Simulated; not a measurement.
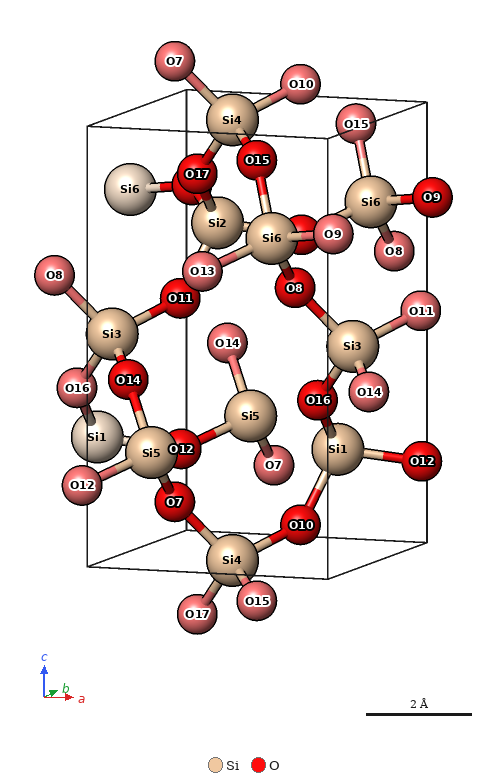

Figure 1. The input geometry (ball-and-stick view of the cell of the calculation, seen slightly off an axis; neighbours outside the cell are drawn fainter; atoms are numbered from 1 in the order of the input). Near neighbours in the crystal (not all of them lie inside the picture): Si has 3 O at 1.62 to 1.79 Å; Si has 4 O at 1.28 to 1.63 Å; O has 2 Si at 1.28 to 1.79 Å.

Single-point calculation of Si6O11 (charge +2)

- system: Si6O11 (defect cell, 17 atoms in the cell, total charge +2)
- method: DFT PBE+D3(BJ), scalar-relativistic, plane waves, PAW, PAW set soft_1, no spin polarisation

The structure derives from an entry of the Crystallography Open Database. Figures and captions count atoms from 1; the log counts them from 0 in places.

**Input**
```yaml
crystal:
  lattice:
    - [-2.4573906087, 4.2563253884, 0.0]
    - [0.0, 0.0, 5.4210324304]
    - [7.3721718262, 4.2563253883, 0.0]
  atoms:
    - { symbol: Si, position: [0.7669799462, 0.6666666667, 0.2330200538] }
    - { symbol: Si, position: [0.2669799462, 0.6666666667, 0.7330200538] }
    - { symbol: Si, position: [0.9660401075, 0.3333333333, 0.5] }
    - { symbol: Si, position: [0.4660401075, 0.3333333333, 0.0] }
    - { symbol: Si, position: [0.2669799462, 0.0, 0.2669799462] }
    - { symbol: Si, position: [0.7669799462, 0.0, 0.7669799462] }
    - { symbol: O, position: [0.2730030153, 0.2203350802, 0.1370425925] }
    - { symbol: O, position: [0.7730030153, 0.2203350802, 0.6370425925] }
    - { symbol: O, position: [0.0690623811, 0.8870017469, 0.7949771961] }
    - { symbol: O, position: [0.6579346037, 0.5536684135, 0.0679802114] }
    - { symbol: O, position: [0.1579346037, 0.5536684135, 0.5679802114] }
    - { symbol: O, position: [0.0690623811, 0.7796649198, 0.2050228039] }
    - { symbol: O, position: [0.5690623811, 0.7796649198, 0.7050228039] }
    - { symbol: O, position: [0.0960955825, 0.1796591065, 0.4130135231] }
    - { symbol: O, position: [0.6579346037, 0.1129982531, 0.9320197886] }
    - { symbol: O, position: [0.7730030153, 0.4463315865, 0.3629574075] }
    - { symbol: O, position: [0.2730030153, 0.4463315865, 0.8629574075] }
total_charge: 2
basis:
  ecutwfc: 420
kpoints:
  mp_grid: { grid: [4, 4, 2] }
hamiltonian:
  xc: pbe
  pseudopotentials: { kind: paw, paw: { folder: soft_1 } }
  dispersion: d3bj
scf:
  occupations: { method: gaussian, width: 0.05 }
output:
  forces: true
  stress: true
  eigenvalues: true
  write_density: true
  write_potential: true
  elf: true
  volumetric_format: npy
```

Machine: 4 threads of Arm Neoverse V2, 24 GiB of memory available, shared host.

Command:
```bash
dft run input.yaml --threads 4 --pin off --max-ram 8192MiB --backend cpu --events-out ev --progress --plain --runs-dir out
```

**Log**
```
Engine: dft, aarch64-unknown-linux-gnu
Pseudopotentials: kind: paw
Pseudopotential: Si, paw, valence charge 4, recommended cutoff 420 eV (normal), [file]
Pseudopotential: O, paw, valence charge 6, recommended cutoff 420 eV (normal), [file]
Functional definition: PBE
  parameter kappa = 0.804
  parameter beta = 0.06672455060314922
  exchange = pbe_x(kappa = kappa, mu = beta*pi^2/3)
  correlation = pbe_c(beta = beta)
Crystal: 17 atoms, lattice volume = 226.804 Å³
Basis set: ecut = 420 eV, 4427 PW (Γ), exchange–correlation on 72×80×120 points (8 copies of the dense FFT grid, shifted against one another)
Bands: 61, of which v1, the nominal top of the filled ones, is band 44 counted from 1 (43 counted from 0)
Symmetry: 1 space group operations
Space group: P1 (ITA 1), of the structure as read, at distance tolerance 6.1e-5 Å
k-points: 20 of 32 (time reversal used)
Non-local potential: Si, projectors of the file, l = 0: 2, l = 1: 2, l = 2: 1
Non-local potential: O, projectors of the file, l = 0: 2, l = 1: 2, l = 2: 1
PAW form: soft (Blöchl's): semilocal exchange-correlation on the pseudo side does not see the compensation charge
PAW one-centre angular grid: Si, 110 points (default); XC on 64 Gauss nodes
PAW one-centre angular grid: O, 110 points (default); XC on 64 Gauss nodes
Initial density: superposition of atomic densities (chi_scale 0.1, normalization cell, long waves kept (reshape's long-wave potential 0.27 eV rms))
Initial wavefunctions: pseudopotential atomic-orbital guess
Functional: x = pbe(κ = 0.804, μ = 0.2195149727645171), c = pbe(β = 0.06672455060314922)
SCF iter   1: F=—  HF=-10099.079207 eV  |F-HF|=—  |Δ(HF+E_count)|=         —  Δρ=1.81e-1  dr2=7.61e1  ethr=3.10e-3  ⟨swp⟩=6.8  Hψ=6197  notcnv=0  defer=66
preconditioner: auto → Resta (q_TF=auto, 2.330 Å⁻¹)  ε∞=2.7  [insulator: Δε(μ)=3.739 eV  Ē_g=17.853 eV  σ=0.050 eV  W_gap=1.00  n_scr=48 (ndim 8)  ℏωp=23.1 eV  f_vac=0.008  D(μ)=0.00/eV (n_scr^D=0)  ε∞_Penn≈2.7]
SCF iter   2: F=—  HF=-10078.157364 eV  |F-HF|=—  |Δ(HF+E_count)|=    2.09e1  Δρ=7.05e-2  dr2=1.15e1  ethr=3.10e-3  ⟨swp⟩=4.8  Hψ=3227  notcnv=0  defer=255
preconditioner: auto → Kerker (q_TF=auto, 2.330 Å⁻¹)  [metal: Δε(μ)=0.004 eV  Ē_g=15.542 eV  σ=0.050 eV  W_gap=0.04  n_scr=48 (ndim 8)  ℏωp=23.1 eV  f_vac=0.018 (ignored in choosing the arm: the first look at the density read no void)  D(μ)=8.31/eV (n_scr^D=62)]
SCF iter   3: F=—  HF=-10077.351281 eV  |F-HF|=—  |Δ(HF+E_count)|=   8.06e-1  Δρ=3.43e-2  dr2=3.17e0  ethr=3.10e-3  ⟨swp⟩=5.0  Hψ=2454  notcnv=0  defer=213
SCF iter   4: F=—  HF=-10077.142444 eV  |F-HF|=—  |Δ(HF+E_count)|=   2.09e-1  Δρ=2.11e-2  dr2=2.17e0  ethr=3.10e-3  ⟨swp⟩=3.0  Hψ=1158  notcnv=0  defer=213
SCF iter   5: F=—  HF=-10077.121211 eV  |F-HF|=—  |Δ(HF+E_count)|=   2.12e-2  Δρ=1.69e-2  dr2=1.86e0  ethr=2.47e-3  ⟨swp⟩=1.0  Hψ=1399  notcnv=0  defer=213
SCF iter   6: F=—  HF=-10077.067687 eV  |F-HF|=—  |Δ(HF+E_count)|=   5.35e-2  Δρ=7.76e-3  dr2=4.12e-1  ethr=2.11e-3  ⟨swp⟩=1.1  Hψ=1024  notcnv=0  defer=213
SCF iter   7: F=—  HF=-10077.056108 eV  |F-HF|=—  |Δ(HF+E_count)|=   1.16e-2  Δρ=1.74e-3  dr2=8.80e-3  ethr=4.68e-4  ⟨swp⟩=2.8  Hψ=1128  notcnv=0  defer=219
SCF iter   8: F=—  HF=-10077.056977 eV  |F-HF|=—  |Δ(HF+E_count)|=   8.69e-4  Δρ=9.42e-4  dr2=3.14e-3  ethr=1.00e-5  ⟨swp⟩=2.6  Hψ=1834  notcnv=0  defer=219
SCF iter   9: F=—  HF=-10077.057021 eV  |F-HF|=—  |Δ(HF+E_count)|=   4.39e-5  Δρ=2.85e-4  dr2=7.06e-4  ethr=3.57e-6  ⟨swp⟩=1.1  Hψ=1002  notcnv=0  defer=219
SCF iter  10: F=—  HF=-10077.057045 eV  |F-HF|=—  |Δ(HF+E_count)|=   2.35e-5  Δρ=1.17e-4  dr2=1.09e-4  ethr=8.02e-7  ⟨swp⟩=2.1  Hψ=1668  notcnv=0  defer=219
SCF iter  11: F=—  HF=-10077.057061 eV  |F-HF|=—  |Δ(HF+E_count)|=   1.60e-5  Δρ=6.54e-5  dr2=2.61e-5  ethr=1.24e-7  ⟨swp⟩=2.6  Hψ=1705  notcnv=0  defer=219
SCF iter  12: F=—  HF=-10077.057001 eV  |F-HF|=—  |Δ(HF+E_count)|=   6.02e-5  Δρ=2.27e-5  dr2=4.02e-6  ethr=2.97e-8  ⟨swp⟩=2.6  Hψ=1957  notcnv=0  defer=219
SCF iter  13: F=—  HF=-10077.057001 eV  |F-HF|=—  |Δ(HF+E_count)|=   3.92e-7  Δρ=9.51e-6  dr2=8.86e-7  ethr=4.56e-9  ⟨swp⟩=3.0  Hψ=1774  notcnv=0  defer=219
SCF iter  14: F=—  HF=-10077.057001 eV  |F-HF|=—  |Δ(HF+E_count)|=   2.53e-8  Δρ=3.89e-6  dr2=2.24e-7  ethr=1.01e-9  ⟨swp⟩=2.0  Hψ=1588  notcnv=0  defer=219
SCF iter  15: F=-10077.057001 eV  HF=-10077.057001 eV  |F-HF|=3.56e-8  |Δ(HF+E_count)|=   7.16e-9  Δρ=2.35e-6  dr2=6.08e-8  ethr=1.14e-10  ⟨swp⟩=22.7  Hψ=12104  notcnv=0
SCF 1 converged in 15 iterations: F = -10077.057001 eV  dr2 = 6.08e-8
  greatest PAW one-centre occupation: 0.887 electrons in one spin orbital (limit 2), on the O atom at site 13 (counted from 0), in its partial waves of l = 0
```

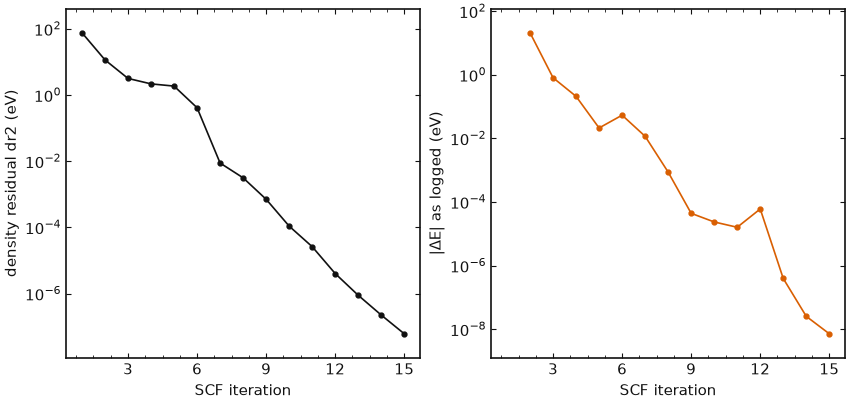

Figure 2. Convergence of the self-consistent field: density residual dr2 and size of the energy change against the SCF iteration. The residual falls at every step.

```
SCF converged after 15 iterations
Free energy (F): -10077.057001 eV
Harris-Foulkes:  -10077.057001 eV  (|F-HF|=3.56e-8)
Internal energy: -10077.039043 eV  (E = F + TS)
E sigma→0 (E₀):  -10077.048022 eV
Entropy (-TS):   -0.017958 eV (-1.056 meV/atom)
Fermi energy:    2.241130 eV
--- Per-component energies (eV) ---
  E_band       = -419.869017
  E_kinetic    = 2129.447788
  E_local      = -5720.824646  (includes V_loc(G=0)·N_el)
  E_nonlocal   = 707.627047
  E_hartree    = 2118.543871
  E_xc         = -1112.796155
  E_vxc        = -1273.907508  (∫ρ·V_xc dr)
  E_paw        = -4869.612696  (= ΣΔE_a)
  E_vpaw       = -499.309809  (= ΣTr[D̂ρ^β])
  E_aug_tail   = 0.009049  (compensation charges beyond the density's cutoff)
  E_ewald      = -3327.023807
  E_disp       = -2.409494  (pairwise vdW)
  E_smearing   = -0.017958  (= −TS)
  E_closure    = 0.000000  (closes the sum)
  E_deformation_potential = 22.871867  (in the stress; not in F)
  Σ components = -10077.057001   (vs F -10077.057001, Δ=0.00e0)
--- Forces (eV/Å), atoms counted from 1 ---
  atom   1  Si    -0.52697086     0.08110464    -2.56179349
  atom   2  Si     0.07743463    -0.17557390    -0.24540700
  atom   3  Si    20.75531630    -2.94439574    17.86001616
  atom   4  Si    -1.26309019    -0.70147230    -0.29117801
  atom   5  Si     1.96493768    -1.80656734     2.60454529
  atom   6  Si    -0.01229240     0.05133655     0.22557327
  atom   7  O      0.43297280     0.76279967    -0.87391749
  atom   8  O      0.40061639    -0.14441791    -0.10899110
  atom   9  O      0.00945569     0.13905885     0.03952664
  atom  10  O      0.57796969     0.67139413     1.25450434
  atom  11  O      0.17387307     0.20765142     0.59332813
  atom  12  O      0.36022240     0.52471588     0.75809464
  atom  13  O     -0.21575678     0.02546981     0.04904278
  atom  14  O    -23.65809904     5.83492049   -22.06854346
  atom  15  O      0.49540221     0.16445548     0.21710716
  atom  16  O      0.11875523    -2.86047320     2.66265417
  atom  17  O      0.30930035     0.17002090    -0.11456484
  max |Σ_I F_I| component: 4.71e-5 eV/Å
--- Stress (GPa, compression-positive) ---
       16.091730      -2.628223       9.902000
       -2.628219       4.759460      -1.609778
        9.902011      -1.609766      12.057097
  P = ⅓ Tr σ = 10.9694 GPa (109.694 kbar)
--- Band table (eV; the first three rows and the last of 20) ---
  k-point 0: bands = ["-17.7070", "-16.9304", "-16.5890", "-16.1979", "-15.9857", "-15.4041", "-15.2975", "-15.0404", "-14.9525", "-14.7722", "-14.6994", "-6.4743", "-6.0467", "-5.6251", "-5.0563", "-3.8787", "-3.7960", "-3.1890", "-2.9887", "-2.9002", "-2.7847", "-2.2871", "-1.4759", "-1.3083", "-1.1512", "-0.7818", "-0.6782", "-0.4856", "-0.2951", "-0.1475", "0.0070", "0.0695", "0.3486", "0.5407", "0.7638", "0.8304", "1.0389", "1.1676", "1.3335", "1.4597", "1.5254", "1.7050", "1.9924", "2.0507", "2.2138", "6.2505", "8.7791", "8.9990", "9.5945", "10.8271", "11.3128", "11.5098", "11.8162", "12.2271", "12.4662", "12.7645", "13.0252", "13.1327", "13.3271", "13.4029", "13.6817"]
  k-point 1: bands = ["-17.6887", "-17.0133", "-16.5464", "-16.1347", "-16.0041", "-15.3940", "-15.2948", "-15.0823", "-14.9489", "-14.7718", "-14.7002", "-6.3843", "-5.9725", "-5.6449", "-5.3708", "-3.8133", "-3.4675", "-3.2479", "-3.0918", "-2.8345", "-2.7709", "-2.4813", "-1.5288", "-1.3582", "-1.1308", "-0.7696", "-0.5584", "-0.3838", "-0.3275", "-0.1702", "0.0657", "0.1327", "0.2916", "0.5384", "0.7124", "0.8062", "1.0516", "1.1145", "1.2595", "1.4602", "1.5205", "1.7897", "1.9947", "2.0546", "2.2247", "6.2432", "8.4757", "9.5384", "10.0007", "10.1568", "11.2193", "11.4844", "11.9721", "12.0249", "12.2677", "12.6348", "12.8502", "13.0728", "13.3985", "13.7556", "13.8081"]
  k-point 2: bands = ["-17.6493", "-16.9687", "-16.5837", "-16.3114", "-15.8477", "-15.4905", "-15.4095", "-14.9836", "-14.8639", "-14.7715", "-14.6949", "-6.8335", "-5.8825", "-5.2687", "-4.9592", "-4.2111", "-3.6491", "-3.3016", "-3.0325", "-2.8362", "-2.6543", "-2.3675", "-1.5754", "-1.4065", "-1.0921", "-0.7819", "-0.6275", "-0.4894", "-0.2735", "-0.0602", "0.0583", "0.1325", "0.3159", "0.4898", "0.6816", "0.8439", "1.0522", "1.1513", "1.2318", "1.4266", "1.5437", "1.7076", "2.0702", "2.1375", "2.2608", "6.0753", "8.8161", "9.2802", "9.9476", "10.8691", "11.3724", "11.6057", "11.7618", "12.0864", "12.2289", "12.6999", "12.8888", "13.0242", "13.1131", "13.3860", "13.5812"]
  k-point 19: bands = ["-17.5444", "-17.0817", "-16.4481", "-15.9370", "-15.8785", "-15.8275", "-15.4591", "-15.0419", "-14.9778", "-14.8076", "-14.6928", "-6.7638", "-5.9225", "-5.1783", "-4.6753", "-4.2847", "-3.7131", "-3.3027", "-3.1010", "-2.9951", "-2.6143", "-2.5486", "-1.9064", "-1.2788", "-0.9879", "-0.6924", "-0.5801", "-0.5002", "-0.2703", "-0.0819", "0.1380", "0.2627", "0.2995", "0.6265", "0.7888", "0.8144", "0.9608", "1.0824", "1.4310", "1.5378", "1.6502", "1.7374", "1.9629", "2.0542", "2.4711", "5.8048", "8.7110", "9.0145", "11.0871", "11.2862", "11.3456", "11.6942", "11.8900", "12.2937", "12.4547", "12.5251", "12.7034", "12.8568", "13.0836", "13.3873", "13.6203"]
```

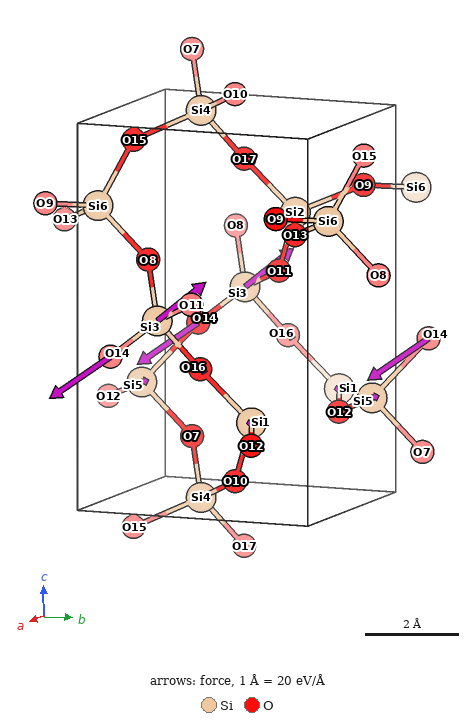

Figure 3. Forces on the atoms as pink arrows (ball-and-stick view of the cell of the calculation, seen slightly off an axis; neighbours outside the cell are drawn fainter; atoms are numbered from 1 in the order of the input); the smallest are left out. The largest act on O14 (32.88 eV/Å); Si3 (27.54 eV/Å). The geometry is not a stationary point of this energy.

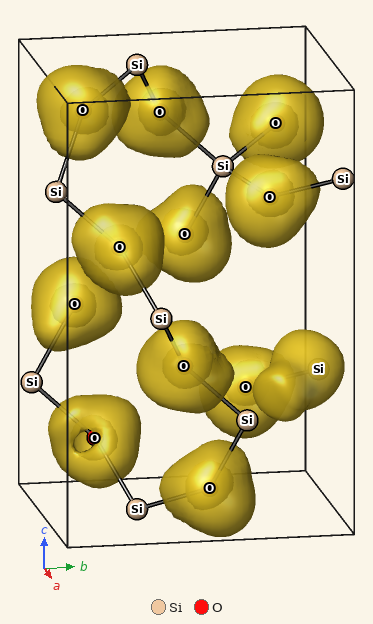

Figure 4. Isosurface of the ELF at 0.75 (yellow), seen slightly off an axis. Only the valence region is drawn (cores and ρ < 0.01 e/Å³ removed). Sticks mark near contacts. The outline is the calculation cell. Values along the shortest contacts: The fields are those of the smooth PAW valence density.

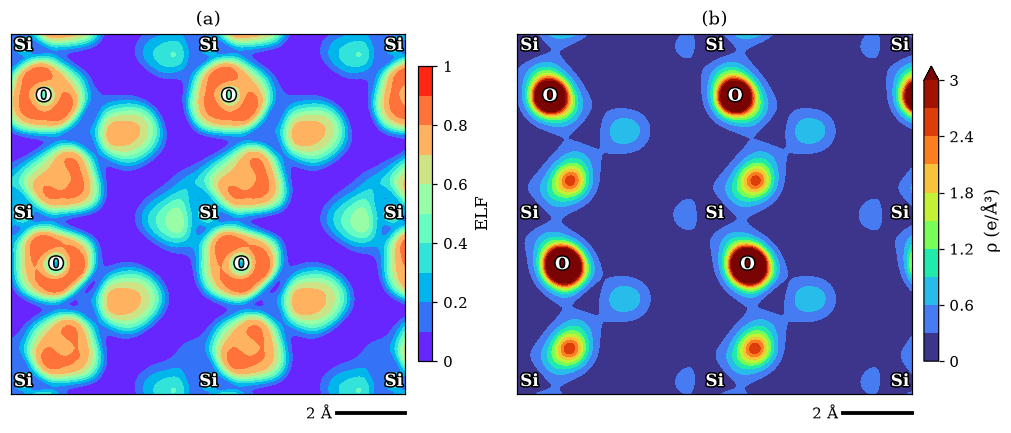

Figure 5. (a) electron localisation function; (b) valence electron density on the (101) plane of the calculation cell. Atoms in the plane: Si and O. Away from the nuclei the density in this plane falls to 0.01 e/Å³ at its lowest.

**Key numbers**

- outcome: converged
- electrons treated: 88
- free energy: −10077.0570 eV
- Fermi energy: 2.241 eV
- gap on the k-point mesh: none (metallic)
- pressure: 10.97 GPa
- largest force (length of the vector): 32.875 eV/Å
- wall time: 9.7 s (CPU time 38 s)
- peak memory: 0.68 GiB
